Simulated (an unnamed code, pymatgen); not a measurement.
# Which functional gets the lattice constants of Te right?

Te (space group P3₁21, No. 152); a = 4.458 Å and c = 5.925 Å, as measured (Journal of Solid State Chemistry 173, 189 (2003)). The cell and the atoms were relaxed at zero pressure with five functionals in the unnamed code.

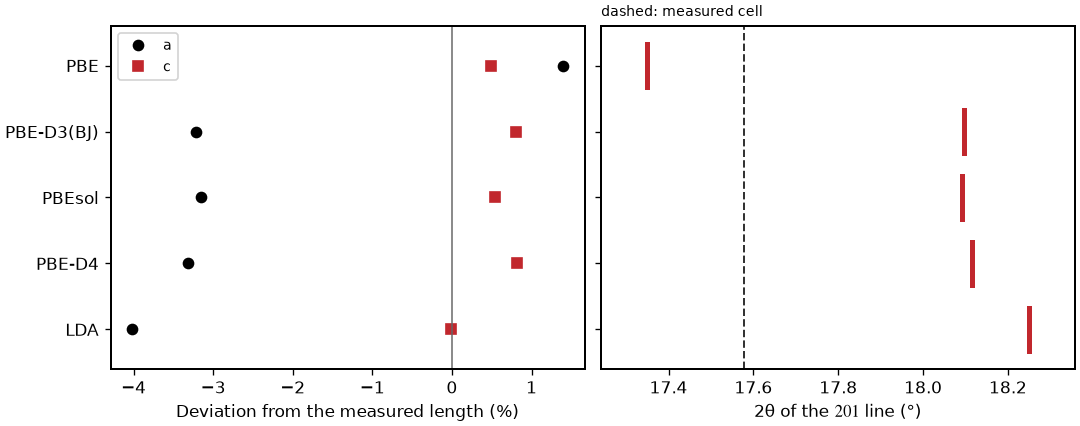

The volume deviates by −7.9 % with LDA, the smallest cell, to +3.3 % with PBE, the largest. LDA, PBEsol and PBE follow in their usual order: LDA binds most strongly, PBE least. The dispersion correction in PBE-D4 makes the cell's volume 8.8 % smaller than with PBE alone. In a powder pattern that matters: with Ag Kα radiation (0.5609 Å) the (201) line stands at 17.58° for the measured cell and between 17.35° and 18.25° for the computed ones. The computed cells leave out thermal expansion and zero-point motion, which usually make a real cell slightly larger; the temperature of the measurement isn't recorded.

| functional | a (Å) | c (Å) | volume (%) |
| --- | --- | --- | --- |
| measured | 4.458 | 5.925 |  |
| LDA | 4.279 | 5.924 | −7.9 |
| PBE-D4 | 4.310 | 5.973 | −5.8 |
| PBEsol | 4.318 | 5.957 | −5.7 |
| PBE-D3(BJ) | 4.315 | 5.973 | −5.6 |
| PBE | 4.520 | 5.954 | +3.3 |

Measured cost of the runs behind these results (Te), all on 3 threads of Intel Xeon at 2.80GHz (Skylake/Cascade Lake), shared host:

| program | run | level | atoms | k-mesh | cutoff | wall time |
| --- | --- | --- | --- | --- | --- | --- |
| pymatgen | X-ray powder pattern | – | – | – | – | 7.6 s |
| unnamed code | cell relaxation | PBE | 3 | 9×9×6 | 420 eV | 84 s |
| unnamed code | cell relaxation | LDA | 3 | 9×9×6 | 420 eV | 50 s |
| unnamed code | cell relaxation | PBEsol | 3 | 9×9×6 | 420 eV | 47 s |
| unnamed code | cell relaxation | PBE-D3(BJ) | 3 | 9×9×6 | 420 eV | 96 s |
| unnamed code | cell relaxation | PBE-D4 | 3 | 9×9×6 | 420 eV | 1.8 min |
